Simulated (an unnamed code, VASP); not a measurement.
# FeGe in two plane-wave programs

Aim: how closely do two programs agree when they are given the same cell, functional and k mesh?

Main program and level: unnamed code; plane waves, with VASP 6.6.1 beside it; single point at PBEsol, DFT+U.

### 1. Set-up

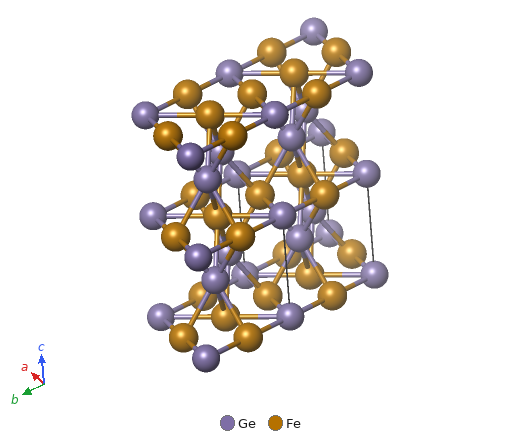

The cell as given, from a free direction (germanium purple, iron orange). 1×2×2 cells are drawn. Some periodic images of atoms are drawn too.

### 2. VASP: single point, PBEsol, DFT+U

With cell and atoms fixed, the geometry can't cause a difference; cores, projectors, grids and the points listed under the comparison can.

Lines of VASP's logs that name or quote its potential files are left out.

INCAR reads:

```
SYSTEM = FeGe
PREC = Accurate
ENCUT = 410
EDIFF = 1E-05
NELM = 100
ISMEAR = 0
SIGMA = 0.05
LREAL = .FALSE.
ALGO = Normal
GGA = PS
NBANDS = 43
ISPIN = 2
MAGMOM = 0 0 0 3 3 3
LDAU = .TRUE.
LDAUTYPE = 2
LDAUL = -1 2
LDAUU = 0 5.3
LDAUJ = 0 0
LDAUPRINT = 1
LASPH = .TRUE.
LMAXMIX = 4
LORBIT = 11
LWAVE = .FALSE.
LCHARG = .FALSE.
KPAR = 4
```

POSCAR reads:

```
FeGe
1.0
    4.9976023358      0.0000000000      0.0000000000
   -2.4988011679      4.3280505808      0.0000000000
    0.0000000000      0.0000000000      4.1157613500
Ge Fe
3 3
Direct
    0.6666666667      0.3333333333      0.5000000000
    0.3333333333      0.6666666667      0.5000000000
    0.0000000000      0.0000000000      0.0000000000
    0.0000000000      0.5000000000      0.0000000000
    0.5000000000      0.5000000000      0.0000000000
    0.5000000000      0.0000000000      0.0000000000
```

KPOINTS reads:

```
Automatic mesh
0
Gamma
6 6 6
0 0 0
```

The projector-augmented-wave data sets are Ge_d and Fe (PBE family, release 64).

The run is started by

```
> mpirun -np 4 vasp_std
```

Numbers of over 12 decimals in the logs are rounded to 6 here.

What it wrote:

```text
[banner, memory and clock lines left out]
running    4 mpi-ranks, on    1 nodes
 distrk:  each k-point on    1 cores,    4 groups
 distr:  one band on    1 cores,    1 groups

 POSCAR found type information on POSCAR GeFe
 POSCAR found :  2 types and       6 ions
|                                                                             |
|               ----> ADVICE to this user running VASP <----                  |
|                                                                             |
|     You enforced a specific xc type in the INCAR file but a different       |
|     [... a line on the potential file left out ...]
|     I HOPE YOU KNOW WHAT YOU ARE DOING!                                     |
|                                                                             |

 LDA part: xc-table for (Slater+PW92), standard interpolation
 POSCAR, INCAR and KPOINTS ok, starting setup
 FFT: planning ... GRIDC
 FFT: planning ... GRID_SOFT
 FFT: planning ... GRID
 WAVECAR not read
 entering main loop
       N       E                     dE             d eps       ncg     rms          rms(c)
DAV:   1     0.616306815170E+03    0.61631E+03   -0.25396E+04  5617   0.340E+03
DAV:   2     0.879884789474E+02   -0.52832E+03   -0.50353E+03  4816   0.749E+02
DAV:   3    -0.246601801338E+02   -0.11265E+03   -0.10782E+03  4847   0.226E+02
DAV:   4    -0.319657416899E+02   -0.73056E+01   -0.72037E+01  5807   0.680E+01
DAV:   5    -0.321337571550E+02   -0.16802E+00   -0.16763E+00  5554   0.109E+01    0.245E+01
DAV:   6    -0.319766697404E+02    0.15709E+00   -0.43414E+01  5504   0.666E+01    0.187E+01
DAV:   7    -0.300053871225E+02    0.19713E+01   -0.10808E+01  5434   0.409E+01    0.939E+00
DAV:   8    -0.302692671834E+02   -0.26388E+00   -0.11756E+00  5961   0.603E+00    0.498E+00
DAV:   9    -0.303845836902E+02   -0.11532E+00   -0.49874E-01  6841   0.668E+00    0.165E+00
DAV:  10    -0.304564651014E+02   -0.71881E-01   -0.12790E-01  5925   0.263E+00    0.746E-01
DAV:  11    -0.305049221076E+02   -0.48457E-01   -0.97381E-02  5811   0.174E+00    0.629E-01
DAV:  12    -0.305155212773E+02   -0.10599E-01   -0.16892E-02  5873   0.897E-01    0.446E-01
DAV:  13    -0.305227386560E+02   -0.72174E-02   -0.14165E-02  6178   0.706E-01    0.296E-01
DAV:  14    -0.305256319910E+02   -0.28933E-02   -0.11769E-02  6273   0.746E-01    0.110E-01
DAV:  15    -0.305261258569E+02   -0.49387E-03   -0.25560E-03  5461   0.299E-01    0.645E-02
DAV:  16    -0.305261730144E+02   -0.47158E-04   -0.33328E-04  5381   0.168E-01    0.316E-02
DAV:  17    -0.305261951347E+02   -0.22120E-04   -0.46609E-05  4590   0.569E-02    0.195E-02
DAV:  18    -0.305262010370E+02   -0.59023E-05   -0.13939E-05  3126   0.272E-02
   1 F= -.30526201E+02 E0= -.30524708E+02  d E =-.298509E-02  mag=     8.3469
```

From OUTCAR (step 2):

```text
ion  position               nearest neighbor table
   1  0.667  0.333  0.500-   6 2.51   6 2.51   4 2.51   4 2.51   5 2.51   5 2.51   2 2.89   2 2.89
                             2 2.89
   2  0.333  0.667  0.500-   6 2.51   6 2.51   4 2.51   4 2.51   5 2.51   5 2.51   1 2.89   1 2.89
                             1 2.89
   3  0.000  0.000  0.000-   4 2.50   5 2.50   4 2.50   5 2.50   6 2.50   6 2.50
   4  0.000  0.500  0.000-   3 2.50   6 2.50   3 2.50   6 2.50   5 2.50   5 2.50   2 2.51   2 2.51
                             1 2.51   1 2.51
   5  0.500  0.500  0.000-   3 2.50   6 2.50   6 2.50   3 2.50   4 2.50   4 2.50   2 2.51   2 2.51
                             1 2.51   1 2.51
   6  0.500  0.000  0.000-   4 2.50   5 2.50   5 2.50   4 2.50   3 2.50   3 2.50   2 2.51   2 2.51
                             1 2.51   1 2.51

  LATTYP: Found a hexagonal cell.
 ALAT       =     4.9976023358
 C/A-ratio  =     0.8235471879

 Subroutine GETGRP returns: Found 24 space group operations
 (whereof 24 operations were pure point group operations)

The static configuration has the point symmetry D_6h.

 Found     28 irreducible k-points:

   k-points           NKPTS =     28   k-points in BZ     NKDIM =     28   number of bands    NBANDS=     43

   dimension x,y,z NGX =    36 NGY =   36 NGZ =   28
   dimension x,y,z NGXF=    72 NGYF=   72 NGZF=   56

   ENCUT  =  410.0 eV  30.13 Ry    5.49 a.u.   8.25  8.25  6.80*2*pi/ulx,y,z

   NELECT =      66.0000    total number of electrons

 k-points in reciprocal lattice and weights: Automatic mesh
   0.00000000  0.00000000  0.00000000       0.005
   0.16666667 -0.00000000  0.00000000       0.028
   0.33333333  0.00000000  0.00000000       0.028
   0.50000000 -0.00000000  0.00000000       0.014
   0.16666667  0.16666667  0.00000000       0.028
   0.33333333  0.16666667  0.00000000       0.056
   0.33333333  0.33333333  0.00000000       0.009
   0.00000000  0.00000000  0.16666667       0.009
   0.16666667 -0.00000000  0.16666667       0.056
[...]
0.33333333  0.16666667  0.50000000       0.056
   0.33333333  0.33333333  0.50000000       0.009

atom =   4  type =  2  l = 2

 onsite density matrix

spin component  1

  0.9389  0.0000 -0.0070  0.0000  0.0001
  0.0000  0.9441  0.0000 -0.0038  0.0000
 -0.0070  0.0000  0.9228 -0.0000 -0.0040
  0.0000 -0.0038 -0.0000  0.9398 -0.0000
  0.0001  0.0000 -0.0040 -0.0000  0.9388

spin component  2

  0.3046 -0.0000 -0.0682 -0.0000 -0.1585
 -0.0000  0.1036  0.0000  0.0227 -0.0000
 -0.0682  0.0000  0.7119  0.0000 -0.0394
 -0.0000  0.0227  0.0000  0.1299  0.0000
 -0.1585 -0.0000 -0.0394  0.0000  0.4876

 occupancies and eigenvectors

  o =  0.0905  v =  0.0000  0.0000  0.0000  0.0000  0.0000 -0.0000 -0.8660 -0.0000  0.5000 -0.0000      0.0000  0.0000  0.0000  0.0000  0.0000  0.0000  0.0000  0.0000  0.0000  0.0000
  o =  0.1430  v =  0.0000  0.0000  0.0000  0.0000  0.0000  0.0000  0.5000  0.0000  0.8660  0.0000      0.0000  0.0000  0.0000  0.0000  0.0000  0.0000  0.0000  0.0000  0.0000  0.0000
  o =  0.2010  v =  0.0000  0.0000  0.0000  0.0000  0.0000  0.8559 -0.0000  0.1524 -0.0000  0.4942      0.0000  0.0000  0.0000  0.0000  0.0000  0.0000  0.0000  0.0000  0.0000  0.0000
  o =  0.5791  v =  0.0000  0.0000  0.0000  0.0000  0.0000  0.5000  0.0000 -0.0000 -0.0000 -0.8660      0.0000  0.0000  0.0000  0.0000  0.0000  0.0000  0.0000  0.0000  0.0000  0.0000
  o =  0.7240  v =  0.0000  0.0000  0.0000  0.0000  0.0000 -0.1320  0.0000  0.9883  0.0000 -0.0762      0.0000  0.0000  0.0000  0.0000  0.0000  0.0000  0.0000  0.0000  0.0000  0.0000
  o =  0.9194  v =  0.3317 -0.0000  0.9237 -0.0000  0.1915  0.0000  0.0000  0.0000  0.0000  0.0000      0.0000  0.0000  0.0000  0.0000  0.0000  0.0000  0.0000  0.0000  0.0000  0.0000
  o =  0.9376  v = -0.0000 -0.5000 -0.0000 -0.8660 -0.0000  0.0000  0.0000  0.0000  0.0000  0.0000      0.0000  0.0000  0.0000  0.0000  0.0000  0.0000  0.0000  0.0000  0.0000  0.0000
  o =  0.9387  v =  0.5000  0.0000  0.0000  0.0000 -0.8660  0.0000  0.0000  0.0000  0.0000  0.0000      0.0000  0.0000  0.0000  0.0000  0.0000  0.0000  0.0000  0.0000  0.0000  0.0000
[...]
o =  0.1430  v =  0.0000  0.0000  0.0000  0.0000  0.0000  0.0000 -1.0000 -0.0000  0.0000 -0.0000      0.0000  0.0000  0.0000  0.0000  0.0000  0.0000  0.0000  0.0000  0.0000  0.0000
  o =  0.2010  v =  0.0000  0.0000  0.0000  0.0000  0.0000  0.0000  0.0000  0.1524 -0.0000 -0.9883      0.0000  0.0000  0.0000  0.0000  0.0000  0.0000  0.0000  0.0000  0.0000  0.0000
  o =  0.5791  v =  0.0000  0.0000  0.0000  0.0000  0.0000  1.0000  0.0000  0.0000  0.0000  0.0000      0.0000  0.0000  0.0000  0.0000  0.0000  0.0000  0.0000  0.0000  0.0000  0.0000
  o =  0.7240  v =  0.0000  0.0000  0.0000  0.0000  0.0000  0.0000 -0.0000  0.9883 -0.0000  0.1524      0.0000  0.0000  0.0000  0.0000  0.0000  0.0000  0.0000  0.0000  0.0000  0.0000
  o =  0.9194  v =  0.0000 -0.0000 -0.9237  0.0000  0.3830  0.0000  0.0000  0.0000  0.0000  0.0000      0.0000  0.0000  0.0000  0.0000  0.0000  0.0000  0.0000  0.0000  0.0000  0.0000
  o =  0.9376  v =  0.0000 -1.0000  0.0000  0.0000  0.0000  0.0000  0.0000  0.0000  0.0000  0.0000      0.0000  0.0000  0.0000  0.0000  0.0000  0.0000  0.0000  0.0000  0.0000  0.0000
  o =  0.9387  v =  1.0000  0.0000  0.0000  0.0000  0.0000  0.0000  0.0000  0.0000  0.0000  0.0000      0.0000  0.0000  0.0000  0.0000  0.0000  0.0000  0.0000  0.0000  0.0000  0.0000
  o =  0.9423  v =  0.0000  0.0000  0.3830  0.0000  0.9237  0.0000  0.0000  0.0000  0.0000  0.0000      0.0000  0.0000  0.0000  0.0000  0.0000  0.0000  0.0000  0.0000  0.0000  0.0000
  o =  0.9463  v =  0.0000 -0.0000  0.0000 -1.0000  0.0000  0.0000  0.0000  0.0000  0.0000  0.0000      0.0000  0.0000  0.0000  0.0000  0.0000  0.0000  0.0000  0.0000  0.0000  0.0000

 average (electrostatic) potential at core
       1 -72.3377       2 -72.3377       3 -72.1323       4 -42.6744       5 -42.6744
       6 -42.6744

 E-fermi :   6.6599

 spin component 1
 k-point     1 :       0.0000    0.0000    0.0000
  band No.  band energies     occupation
    ...
     34       3.6262      1.00000
     35       3.7352      1.00000
     36       4.2480      1.00000
     37       5.9731      1.00000
     38       5.9731      1.00000
     39       9.0072      0.00000
     40       9.5880      0.00000
     41      10.8489      0.00000
     42      10.8489      0.00000
     43      11.2339      0.00000

 k-point     2 :       0.1667   -0.0000    0.0000
  band No.  band energies     occupation
    ...
     33       3.0818      1.00000
     34       3.9556      1.00000
     35       4.3143      1.00000
     36       5.1737      1.00000
     37       6.4129      1.00000
     38       6.7455      0.00774
     39       9.3775      0.00000
     40       9.3825      0.00000
     41      10.0332      0.00000
     42      10.2766      0.00000
    ...

 k-point     3 :       0.3333    0.0000    0.0000
  band No.  band energies     occupation
    ...
     32       2.4807      1.00000
     33       2.6173      1.00000
     34       4.5912      1.00000
     35       5.0562      1.00000
     36       5.9949      1.00000
     37       7.6444      0.00000
     38       7.8945      0.00000
     39       8.2164      0.00000
     40       9.0084      0.00000
     41       9.6365      0.00000
    ...

 k-point     4 :       0.5000   -0.0000    0.0000
  band No.  band energies     occupation
    ...
     31       2.2122      1.00000
     32       2.3679      1.00000
     33       2.4789      1.00000
     34       4.6469      1.00000
     35       5.9909      1.00000
     36       6.8715      0.00000
     37       7.1116      0.00000
     38       7.1772      0.00000
     39       8.6764      0.00000
     40       9.5379      0.00000
    ...

 k-point     5 :       0.1667    0.1667    0.0000
  band No.  band energies     occupation
    ...
     32       2.6941      1.00000
     33       2.7136      1.00000
     34       4.7343      1.00000
     35       4.7499      1.00000
     36       5.3593      1.00000
     37       7.2747      0.00000
     38       7.9939      0.00000
     39       9.0155      0.00000
     40       9.1014      0.00000
     41       9.1244      0.00000
    ...

 k-point     6 :       0.3333    0.1667    0.0000
  band No.  band energies     occupation
    ...
     32       2.4342      1.00000
     33       2.6531      1.00000
     34       4.9911      1.00000
     35       5.8724      1.00000
     36       6.0651      1.00000
     37       7.3857      0.00000
     38       7.6080      0.00000
     39       8.4199      0.00000
     40       8.8051      0.00000
     41       8.9764      0.00000
    ...

  Total        3.6931868      3.6931868      4.1817444      0.0000000      0.0000000      0.0000000
  in kB       66.4672401     66.4672401     75.2599388      0.0000000      0.0000000      0.0000000
  external PRESSURE =      69.3981397 kB  Pullay stress =       0.0000000 kB

  energy-cutoff  :      410.00
  volume of cell :       89.02
      direct lattice vectors                 reciprocal lattice vectors
     4.997602336  0.000000000  0.000000000     0.200095953  0.115525452  0.000000000
    -2.498801168  4.328050581  0.000000000     0.000000000  0.231050904  0.000000000
     0.000000000  0.000000000  4.115761350     0.000000000  0.000000000  0.242968412

 POSITION                                       TOTAL-FORCE (eV/Angst)
 -----------------------------------------------------------------------------------
      2.49880      1.44268      2.05788        -0.000000      0.000000      0.000000
     -0.00000      2.88537      2.05788         0.000000      0.000000      0.000000
      0.00000      0.00000      0.00000        -0.000000      0.000000      0.000000
     -1.24940      2.16403      0.00000        -0.000000      0.000000      0.000000
      1.24940      2.16403      0.00000        -0.000000      0.000000      0.000000
      2.49880      0.00000      0.00000        -0.000000      0.000000      0.000000
 -----------------------------------------------------------------------------------
    total drift:                                0.000000      0.000000     -0.000000

  FREE ENERGIE OF THE ION-ELECTRON SYSTEM (eV)
  ---------------------------------------------------
  free  energy   TOTEN  =       -30.5262010370 eV

  energy  without entropy=      -30.5232159486  energy(sigma->0) =      -30.52470849

 total charge
# of ion       s       p       d       tot
------------------------------------------
    1        1.164   1.178  10.054  12.396
    2        1.164   1.178  10.054  12.396
    3        1.170   1.196  10.029  12.395
    4        0.438   0.568   6.390   7.396
    5        0.438   0.568   6.390   7.396
    6        0.438   0.568   6.390   7.396
--------------------------------------------------
tot          4.813   5.256  49.307  59.376

 magnetization (x)
# of ion       s       p       d       tot
------------------------------------------
    1        0.008  -0.071  -0.001  -0.064
    2        0.008  -0.071  -0.001  -0.064
    3        0.010  -0.160   0.003  -0.147
    4        0.007  -0.007   2.943   2.943
    5        0.007  -0.007   2.943   2.943
    6        0.007  -0.007   2.943   2.943
--------------------------------------------------
tot          0.047  -0.324   8.831   8.554

[... 6 further parts left out ...]
```

The run ends at a pressure of 6.94 GPa.

(Part 1 of 2 ends here.)

[Lines on the potential files, build, host, timing and source positions are cut from VASP's logs without a mark.]

[Logs are printed without paths, hosts, clocks, repeated set-up lines and the standing remarks that a program may print on its own settings, such as how far it seeks lower states.]

[Hosts, paths, dates, database ids (printed as entryN), source tags and the programs' standing remarks are cut or masked in the printed files.]
